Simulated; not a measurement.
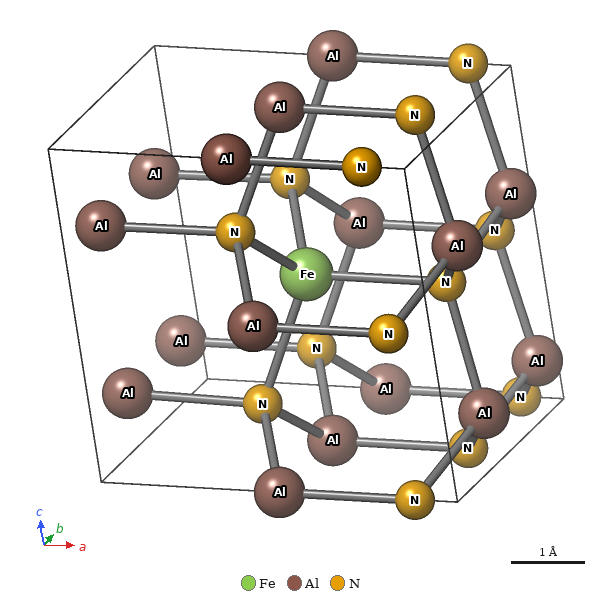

Ball-and-stick representation of a periodic structure, projected slightly off an axis. Thin lines show the supercell, with boundary atoms drawn in all their periodic places. The host is AlN, in a cell of 16 sites, and the cell is neutral.

Name the defect and give its surroundings.

Iron on an aluminium site (a substitutional impurity). It is bonded to four N in a tetrahedral arrangement at about 2.0 Å.

Run with an electronic-structure code, DFT PBE, scalar-relativistic, plane waves, PAW and these settings: a cutoff energy of 420 eV, a 2×2×2 k-point mesh, Gaussian smearing of 0.01 eV, collinear spins.

Does the calculation give a net moment?

Yes, a net moment of 5.0 μB per cell in this solution.

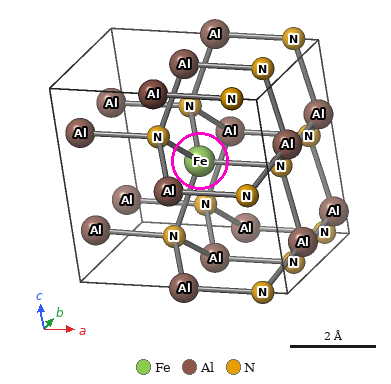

The same cell with a ring at the defect's site.

The atoms were relaxed in the host's cell with DFT PBE, scalar-relativistic, plane waves, PAW.

The PBE relaxation behind this (16 atoms in its input) took 22 s of wall time on 4 threads of Intel Xeon at 2.7 GHz, with a peak memory of 0.69 GiB. The machine was shared with other jobs. The program was a development build.
